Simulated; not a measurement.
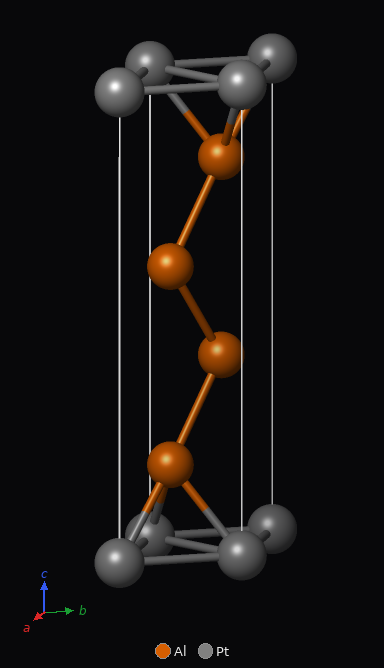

Ball-and-stick drawing of the structure, looking slightly off an axis. The wireframe shows the conventional unit cell. Cell: a = 2.91 Å, b = 2.91 Å, c = 11.02 Å, α = 90.00°, β = 90.00°, γ = 120.00°.

The starting point was a structure type filled with these elements by a generator (whether the compound takes this form wasn't checked). Earlier steps of the study may have refined or changed the cell and positions. A calculation with the program used it as input.

Describe the arrangement of the atoms.

Chemical formula Al4Pt. Its lattice is primitive hexagonal, its space group P-3m1 (No. 164). Counting shared atoms by their share gives 4 Al, 1 Pt, or 5 atoms. Numbers of contacts at bonding distance: Al 12 and Pt 12.

Results below were computed with an electronic-structure code, DFT PBE, scalar-relativistic, plane waves, PAW; the settings were an energy cutoff of 420 eV, k-points on a 12×12×4 grid, Gaussian smearing of 0.1 eV, no spin polarisation.

Predict the gap.

A metal: bands cross the Fermi level.

How are the electrons shared out in a Bader analysis?

Al -0.05 to +0.96 e; Pt -1.83 e.

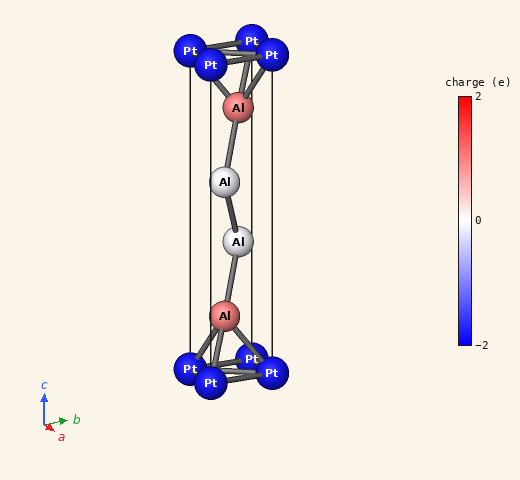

The atoms coloured by those charges. The run's cell of 5 atoms is drawn.

Is the structure relaxed at this level of theory?

Yes. All forces vanish to within 0.01 eV/Å. The pressure is 0.0 GPa, close to zero.

Cost: the PBE single point behind this (5 atoms in its input) needed 66 s on one thread of Arm Neoverse V1, with a peak memory of 0.44 GiB. Launch command: `dft run input.yaml --threads 1 --pin off --max-ram 2560MiB --backend cpu --events-out ev --progress --plain --runs-dir out`. The host was shared with other jobs. The program was a development build.
